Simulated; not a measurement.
**Single-point calculation of Ge$_{2}$Si**

System: Ge$_{2}$Si (P4/mmm, 3 atoms in the cell).
Method: DFT PBE, scalar-relativistic, plane waves, PAW, no spin polarisation.

The structure was made by a generator, so it may or may not be a known phase. Figures and captions count atoms from 1; the log counts them from 0 in places.

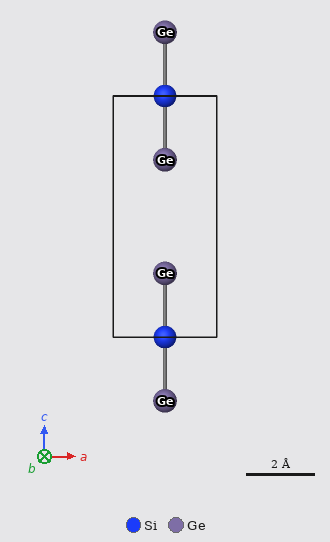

The input geometry (ball-and-stick view of the cell of the calculation, along the b axis).

Key numbers

- outcome: converged
- space group (tolerance 0.01 Å): P4/mmm (123)
- electrons treated: 32
- free energy: −9219.7865 eV
- Fermi energy: 6.896 eV
- gap on the k-point mesh: none (metallic)
- pressure: 27.42 GPa
- largest force (length of the vector): 10.974 eV/Å
- hardware: 1 thread of Arm Neoverse V1, 24 GiB of memory available, shared host
- wall time: 2.2 s
- peak memory: 0.33 GiB

Input file
```yaml
crystal:
  lattice:
    - [3.07313517, 0.0, 0.0]
    - [0.0, 3.07313517, 0.0]
    - [0.0, 0.0, 7.16868957]
  atoms:
    - { symbol: Si, position: [0.5, 0.5, 0.0] }
    - { symbol: Ge, position: [0.5, 0.5, 0.26431584] }
    - { symbol: Ge, position: [0.5, 0.5, 0.73568416] }
basis:
  ecutwfc: 420
kpoints:
  mp_grid: { grid: [6, 6, 4] }
hamiltonian:
  xc: pbe
scf:
  occupations: { method: gaussian, width: 0.1 }
  lower_state_search: "off"
output:
  forces: true
  stress: true
  eigenvalues: true
```

Run as:
```bash
dft run input.yaml --threads 1 --pin off --max-ram 2560MiB --backend cpu --events-out ev --progress --plain --runs-dir out
```

The program's output
```
Engine: dft, aarch64-unknown-linux-gnu
Pseudopotentials: kind: paw
Pseudopotential: Si, paw, valence charge 4, recommended cutoff 420 eV (normal), Si.paw
Pseudopotential: Ge, paw, valence charge 14, recommended cutoff 420 eV (normal), Ge.paw
Functional definition: PBE
  parameter kappa = 0.804
  parameter beta = 0.06672455060314922
  exchange = pbe_x(kappa = kappa, mu = beta*pi^2/3)
  correlation = pbe_c(beta = beta)
Crystal: 3 atoms, lattice volume = 67.702 Å³
Basis set: ecut = 420 eV, 1311 PW (Γ), exchange–correlation on 48×48×96 points (8 copies of the dense FFT grid, shifted against one another)
Bands: 20, of which v1, the nominal top of the filled ones, is band 16 counted from 1 (15 counted from 0)
Symmetry: 16 space group operations
Space group: P4/mmm (ITA 123), of the structure as read, at distance tolerance 4.1e-5 Å
k-points: 30 of 144
Non-local potential: Si, projectors of the file, l = 0: 2, l = 1: 2, l = 2: 2
Non-local potential: Ge, projectors of the file, l = 0: 2, l = 1: 2, l = 2: 3, l = 3: 1
PAW form: soft (Blöchl's): semilocal exchange-correlation on the pseudo side does not see the compensation charge
PAW one-centre angular grid: Si, 110 points (default); XC on 64 Gauss nodes
PAW one-centre angular grid: Ge, 590 points (default); XC on 64 Gauss nodes
Initial density: superposition of atomic densities (neutral atoms: chi_scale 0, normalization atom), corrected by the library's trained network
Initial wavefunctions: pseudopotential atomic-orbital guess
Functional: x = pbe(κ = 0.804, μ = 0.2195149727645171), c = pbe(β = 0.06672455060314922)
SCF iter   1: F=—  HF=-9219.796367 eV  |F-HF|=—  |Δ(HF+E_count)|=         —  Δρ=4.78e-3  dr2=2.97e-2  ethr=1.77e-3  ⟨swp⟩=5.5  Hψ=2983  notcnv=0
preconditioner: auto → LDOS  [metal: Δε(μ)=0.096 eV  Ē_g=20.172 eV  σ=0.100 eV  W_gap=0.47  n_scr=16 (ndim 8)  ℏωp=25.5 eV  f_vac=0.024  D(μ)=0.92/eV (n_scr^D=2)  β→1.0]
SCF iter   2: F=—  HF=-9219.790867 eV  |F-HF|=—  |Δ(HF+E_count)|=   5.50e-3  Δρ=3.10e-3  dr2=1.57e-2  ethr=9.29e-5  ⟨swp⟩=2.0  Hψ=1433  notcnv=0  defer=5
SCF iter   3: F=—  HF=-9219.786604 eV  |F-HF|=—  |Δ(HF+E_count)|=   4.26e-3  Δρ=4.31e-4  dr2=4.48e-4  ethr=4.89e-5  ⟨swp⟩=3.0  Hψ=1174  notcnv=0  defer=5
SCF iter   4: F=—  HF=-9219.786544 eV  |F-HF|=—  |Δ(HF+E_count)|=   6.00e-5  Δρ=1.36e-4  dr2=1.19e-5  ethr=1.40e-6  ⟨swp⟩=3.0  Hψ=1036  notcnv=0  defer=5
SCF iter   5: F=—  HF=-9219.786519 eV  |F-HF|=—  |Δ(HF+E_count)|=   2.45e-5  Δρ=5.60e-5  dr2=1.88e-6  ethr=3.73e-8  ⟨swp⟩=2.0  Hψ=1075  notcnv=0  defer=5
SCF iter   6: F=-9219.786518 eV  HF=-9219.786518 eV  |F-HF|=5.83e-8  |Δ(HF+E_count)|=   1.17e-6  Δρ=9.76e-6  dr2=5.31e-8  ethr=3.13e-10  ⟨swp⟩=4.0  Hψ=2631  notcnv=0
SCF 1 converged in 6 iterations: F = -9219.786518 eV  dr2 = 5.31e-8
  greatest PAW one-centre occupation: 0.999 electrons in one spin orbital (limit 2), on the Ge atom at site 2 (counted from 0), in its partial waves of l = 2
```

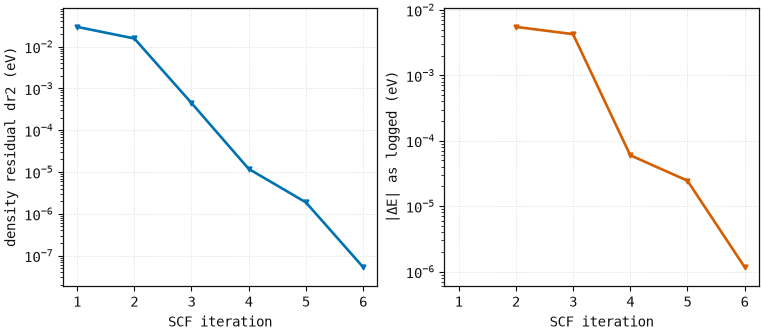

Convergence of the self-consistent field: density residual dr2 and size of the energy change against the SCF iteration. The residual falls at every step.

```
SCF converged after 6 iterations
Free energy (F): -9219.786518 eV
Harris-Foulkes:  -9219.786518 eV  (|F-HF|=5.83e-8)
Internal energy: -9219.781936 eV  (E = F + TS)
E sigma→0 (E₀):  -9219.784227 eV
Entropy (-TS):   -0.004583 eV (-1.528 meV/atom)
Fermi energy:    6.895815 eV
--- Per-component energies (eV) ---
  E_band       = -327.964366
  E_kinetic    = 267.777743
  E_local      = -5204.890372  (includes V_loc(G=0)·N_el)
  E_nonlocal   = 863.326028
  E_hartree    = 2270.769848
  E_xc         = -208.765977
  E_vxc        = -178.543614  (∫ρ·V_xc dr)
  E_paw        = -4546.545042  (= ΣΔE_a)
  E_vpaw       = -617.180218  (= ΣTr[D̂ρ^β])
  E_aug_tail   = 0.000607  (compensation charges beyond the density's cutoff)
  E_ewald      = -2661.454770
  E_smearing   = -0.004583  (= −TS)
  E_closure    = -0.000000  (closes the sum)
  Σ components = -9219.786518   (vs F -9219.786518, Δ=0.00e0)
--- Forces (eV/Å), atoms counted from 1 ---
  atom   1  Si    -0.00000000     0.00000000     0.00000000
  atom   2  Ge     0.00000000     0.00000000    10.97363786
  atom   3  Ge     0.00000000     0.00000000   -10.97363786
  max |Σ_I F_I| component: 4.93e-32 eV/Å
--- Stress (GPa, compression-positive) ---
       -7.187518       0.000000       0.000000
        0.000000      -7.187518       0.000000
        0.000000       0.000000      96.634575
  P = ⅓ Tr σ = 27.4198 GPa (274.198 kbar)
--- Band table (eV; the first three rows and the last of 30) ---
  k-point 0: bands = ["-17.6677", "-17.6249", "-17.4847", "-17.4838", "-17.4748", "-17.4748", "-17.4713", "-17.4713", "-17.4090", "-17.4086", "-5.9080", "-3.5323", "0.4759", "5.6239", "8.8244", "8.8244", "8.9703", "11.4645", "11.4645", "12.6028"]
  k-point 1: bands = ["-17.6628", "-17.6298", "-17.4846", "-17.4839", "-17.4747", "-17.4747", "-17.4715", "-17.4715", "-17.4089", "-17.4086", "-5.8726", "-3.6844", "1.0129", "4.4586", "8.8558", "8.8558", "10.1679", "11.3203", "11.3203", "12.6212"]
  k-point 2: bands = ["-17.6556", "-17.6370", "-17.4843", "-17.4842", "-17.4745", "-17.4745", "-17.4717", "-17.4717", "-17.4088", "-17.4088", "-5.8343", "-3.8266", "1.9296", "3.1579", "8.8892", "8.8892", "11.1647", "11.1864", "11.1864", "12.6403"]
  k-point 29: bands = ["-17.6231", "-17.6061", "-17.4970", "-17.4970", "-17.4947", "-17.4947", "-17.4534", "-17.4533", "-17.3798", "-17.3798", "-2.1592", "-0.1592", "3.1980", "3.1980", "5.3453", "5.3453", "6.5874", "6.6260", "9.1528", "9.7299"]
```

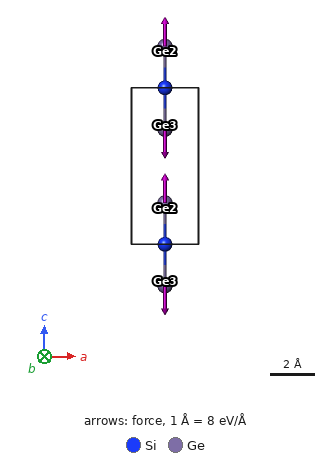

Forces on the atoms as pink arrows (ball-and-stick view of the cell of the calculation, along the b axis; atoms are numbered from 1 in the order of the input). The largest act on Ge2, Ge3 (10.97 eV/Å). The geometry is not a stationary point of this energy.

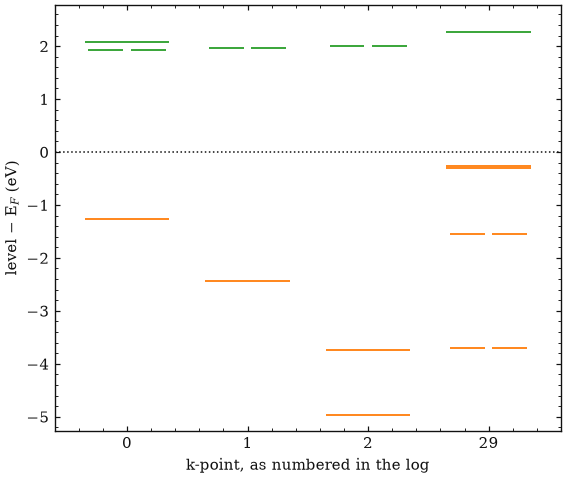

Kohn–Sham levels near the Fermi level (dotted) at the few k-points that the log prints; levels within 0.02 eV of each other stand side by side. The system is metallic on the full mesh.
